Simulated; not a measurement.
Single-point calculation, with input and output: CH4BFZn

The run: single-point calculation of CH4BFZn. Method and program: RHF, rpa/cc-pVTZ-DK.

Some settings of this run were made unusual or wrong on purpose. The geometry comes from this level: PBE0-D4/def2-TZVP.

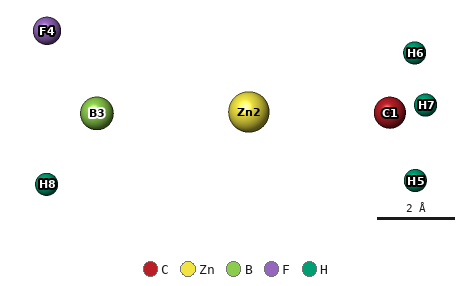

The input geometry (ball-and-stick view, seen on its broad side; atoms are numbered from 1 in the order of the input). Sticks are drawn by distance; a stretched bond gets none, so the picture shows separate pieces.

## What the run reported

```json
{"quantity": "outcome", "value": "converged"}
{"quantity": "total energy", "value": "−53306.0321 eV"}
{"quantity": "mean-field energy", "value": "−53272.7013 eV"}
{"quantity": "SCF solution under orbital rotations", "value": "stable within restricted orbitals"}
{"quantity": "hardware", "value": "4 threads of Intel Xeon, 15 GiB of memory available, shared host"}
{"quantity": "wall time", "value": "10 s (CPU time 34 s)"}
{"quantity": "peak memory", "value": "0.5 GiB"}
```

## Diagnosis

A setting was made wrong on purpose: the coordinates are scaled as if typed in the wrong unit. The run converged all the same; its numbers are those of the faulty input and shouldn't be used.

## The input
```yaml
crystal:
  periodic: [false, false, false]
  atoms:
    - {symbol: C, position_ang: [-1.683728, 2.467293, -1.548503]}
    - {symbol: Zn, position_ang: [0.168742, -0.249285, 0.118127]}
    - {symbol: B, position_ang: [2.137036, -3.216416, 1.880267]}
    - {symbol: F, position_ang: [3.821156, -2.719601, 3.676875]}
    - {symbol: H, position_ang: [-3.554728, 1.834757, -2.157826]}
    - {symbol: H, position_ang: [-1.946723, 4.079721, -0.282684]}
    - {symbol: H, position_ang: [-0.674732, 3.142103, -3.221578]}
    - {symbol: H, position_ang: [1.907211, -5.446476, 1.429873]}
basis:
  gaussian: {orbitals: cc-pVTZ-DK}
hamiltonian: {xc: {name: HF}}
correlation: {method: rpa, electrons: outside_noble_gas}
```

Run as:
```bash
dft run in.yaml --threads 4 --pin off --events-out ev --progress --plain --max-ram 10444MiB
```

## Output
```
Functional definition: HF
  name "HF"
  cite "Fock, Z. Phys. 61, 126 (1930) doi:10.1007/BF01340294"
  parent pbe
  exchange = exact_x
  correlation = 0
1319 factors; integrals over basis functions are off by at most 1.2e-3 eV
mean field evaluation 1: about -53266.9472 eV, gradient 4.5e1 eV
mean field evaluation 2: about -53266.9875 eV, gradient 4.5e1 eV
mean field evaluation 4: about -53269.0913 eV, gradient 3.0e1 eV
mean field evaluation 8: about -53272.4585 eV, gradient 5.1e0 eV
mean field evaluation 16: about -53272.7011 eV, gradient 7.3e-2 eV
mean field evaluation 32: about -53261.8219 eV, gradient 1.2e1 eV
mean field evaluation 64: about -53269.4327 eV, gradient 2.2e1 eV
mean field -53272.70126091 eV, -1957.7356618047 hartree, gradient 3.0e-6 eV, S^2 0.000000; 3 other end points of the search recorded, 0 dependent functions left out; unrestricted orbitals would lower it
unrestricted determinant -53280.91243786 eV, -1958.0374169916 hartree, S^2 3.3888
12 core orbitals not correlated: weight in the atoms' cores, before any rotation towards them, 1.000 or more for the frozen orbitals, at most 0.000 for the correlated occupied ones
reference -53272.70126091 eV, -1957.7356618047 hartree; 15, 15 occupied and 187, 187 virtual orbitals, 1319 factors
Total energy: -53306.03209608 eV, -1958.9605474045 hartree
Relativity: scalar
```
